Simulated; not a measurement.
# N on the As site in AlAs: how the atoms around it move

N on the As site in AlAs, a crystal with space group F4̄3m: neutral, in a supercell of 54 atoms. The atoms were relaxed with r²SCAN.

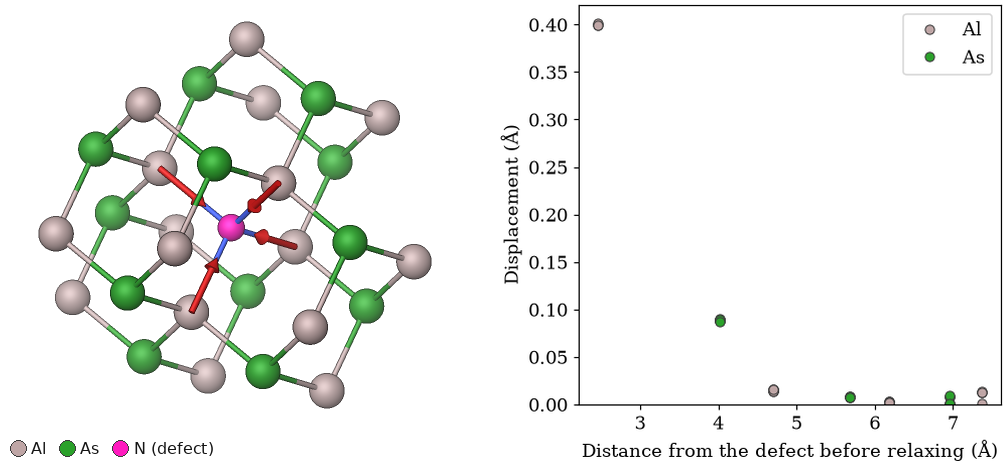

Left: the surroundings of the defect before relaxing, with arrows 4 times as long as the displacements. Right: how far each other atom moves.

The nearest neighbours of the N atom are four Al. Their distance from it shrinks from 2.46 to 2.06 Å on average. The largest displacement of another atom is 0.40 Å; beyond 6.0 Å, half the shortest distance between a defect and its periodic image, no atom moves by more than 0.02 Å.

Run time: 9.6 min on 4 threads of Arm Neoverse V1, shared host (relaxation of atoms, r2SCAN, Al27As26N, 54 atoms, k-mesh 2×2×2, cutoff 500 eV).
